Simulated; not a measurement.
**TlMo4F: what a guessed cell relaxes into**

Aim: relax a trial structure of TlMo4F and see where it ends.

Program: an electronic-structure code. Level of theory: DFT PBE, scalar-relativistic, plane waves, PAW. These are calculated values, not measurements.

### Step 1. The structure to begin with

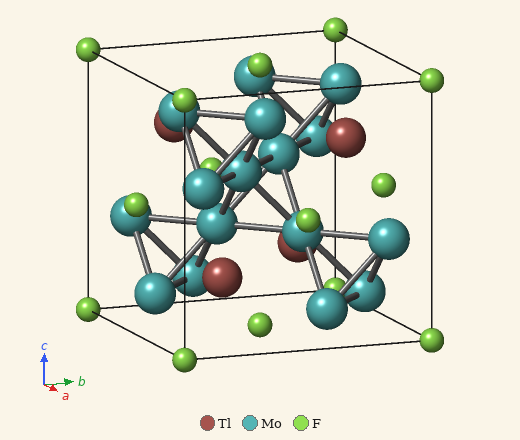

The starting structure, seen slightly off an axis (thallium brown, molybdenum teal, fluorine green). Atoms on the faces are drawn again on the opposite ones. The cell drawn here is the conventional one.

Structure file:

```cif
data_structure
_symmetry_space_group_name_H-M 'P 1'
_symmetry_Int_Tables_number 1
_cell_length_a 5.5827
_cell_length_b 5.5827
_cell_length_c 5.5827
_cell_angle_alpha 60.000
_cell_angle_beta 60.000
_cell_angle_gamma 60.000
_cell_volume 123.03
loop_
_atom_site_label
_atom_site_type_symbol
_atom_site_fract_x
_atom_site_fract_y
_atom_site_fract_z
_atom_site_occupancy
Tl1 Tl 0.25000 0.25000 0.25000 1
Mo1 Mo 0.62487 0.12538 0.62487 1
Mo2 Mo 0.62487 0.62487 0.12538 1
Mo3 Mo 0.62487 0.62487 0.62487 1
Mo4 Mo 0.12538 0.62487 0.62487 1
F1 F 0.00000 0.00000 0.00000 1
```

Recipe of the guess: species swapped into a database cell of PrDyAl4 (F-43m, No. 216), with F on the Pr sites, Tl on the Dy sites and Mo on the Al sites. Lengths come from tabulated atomic sizes and are only a guess.

### Step 2. The guess as it stands, on a coarse mesh

The input, input.yaml:

```yaml
crystal:
  lattice:
    - [0.0, 3.94754077, 3.94754077]
    - [3.94754077, 0.0, 3.94754077]
    - [3.94754077, 3.94754077, 0.0]
  atoms:
    - { symbol: Tl, position: [0.25, 0.25, 0.25] }
    - { symbol: Mo, position: [0.62487395, 0.12537816, 0.62487395], spin: 1.0 }
    - { symbol: Mo, position: [0.62487395, 0.62487395, 0.12537816], spin: 1.0 }
    - { symbol: Mo, position: [0.62487395, 0.62487395, 0.62487395], spin: 1.0 }
    - { symbol: Mo, position: [0.12537816, 0.62487395, 0.62487395], spin: -1.0 }
    - { symbol: F, position: [0.0, 0.0, 0.0] }
basis:
  ecutwfc: 420
kpoints:
  mp_grid: { grid: [4, 4, 4] }
hamiltonian:
  xc: pbe
scf:
  occupations: { method: gaussian, width: 0.1 }
  lower_state_search: "off"
output:
  forces: true
  stress: true
  eigenvalues: true
  populations: true
magnetization:
  spin_polarized: true
```

Launch:

```console
$ dft run input.yaml --threads 1 --pin off --max-ram 2560MiB --backend cpu --events-out ev --progress --plain --runs-dir out
```

What it wrote, shortened:

```text
Warning: RAYON_NUM_THREADS=1 ignored (pool sized by the plan → 1); use --threads N
[...]
Pseudopotentials: kind: paw
Pseudopotential: Tl, paw, valence charge 13, recommended cutoff 420 eV (normal), Tl.paw
Pseudopotential: Mo, paw, valence charge 14, recommended cutoff 420 eV (normal), Mo.paw
Pseudopotential: F, paw, valence charge 7, recommended cutoff 420 eV (normal), F.paw
Functional definition: PBE
[...]
Crystal: 6 atoms, lattice volume = 123.030 Å³
Basis set: ecut = 420 eV, 2421 PW (Γ), exchange–correlation on 80×80×80 points (8 copies of the dense FFT grid, shifted against one another)
Bands: 48, of which v1, the nominal top of the filled ones, is band 38 counted from 1 (37 counted from 0)
Symmetry: 6 space group operations
Space group: R3m (ITA 160), of the structure as read, at distance tolerance 5.0e-5 Å
[...]
WARN: the starting moments were not kept: the SCF closed with an absolute magnetisation of 3.2e-5 μB, where they sum to 4 μB in size (4 sites). That is at most 0.1 of that sum. Measured as dr2_m measures the in/out step, that magnetisation stands 6.7e-11 eV from none, at or under the [...]
--- Forces (eV/Å), atoms counted from 1 ---
  atom   1  Tl    -0.00000018     0.00000018     0.00000018
  atom   2  Mo    -0.66229663     0.66229663    -0.66229768
  atom   3  Mo    -0.66229663    -0.66229768     0.66229663
  atom   4  Mo     0.66229768     0.66229663     0.66229663
  atom   5  Mo     0.66229555    -0.66229555    -0.66229555
  atom   6  F      0.00000290    -0.00000290    -0.00000290
[...]
--- Stress (GPa, compression-positive) ---
      -15.867467       0.000009       0.000009
        0.000009     -15.867467      -0.000009
        0.000009      -0.000009     -15.867467
  P = ⅓ Tr σ = -15.8675 GPa (-158.675 kbar)
--- Band table (eV; the first three rows and the last of 26) ---
[...]
--- Löwdin populations: 6 sites ---
  site symbol       q [e]    m [muB]
     0     Tl     13.3465     0.0000
     1     Mo     13.7121    -0.0000
     2     Mo     13.7121    -0.0000
     3     Mo     13.7121    -0.0000
     4     Mo     13.7121     0.0000
     5      F      7.5573    -0.0000
  spilling = 0.003260 (of n_electrons = 76.000000)
```

Run time: 62 s. Hardware: 1 thread of Arm Neoverse N1, shared host; peak memory 0.44 GiB.

Per atom:

```csv
atom,Löwdin electrons
Tl1,13.35
Mo2,13.71
Mo3,13.71
Mo4,13.71
Mo5,13.71
F6,7.56
```

The Löwdin counts miss 0.25 of the 76 electrons, which the atomic orbitals do not span, so they are no charges.

Read-out: pressure -15.9 GPa, largest force 1.15 eV/Å, gap on this mesh none (metal). A guess like this is first relaxed loosely on the coarse mesh.

[end of part 1 of 4]
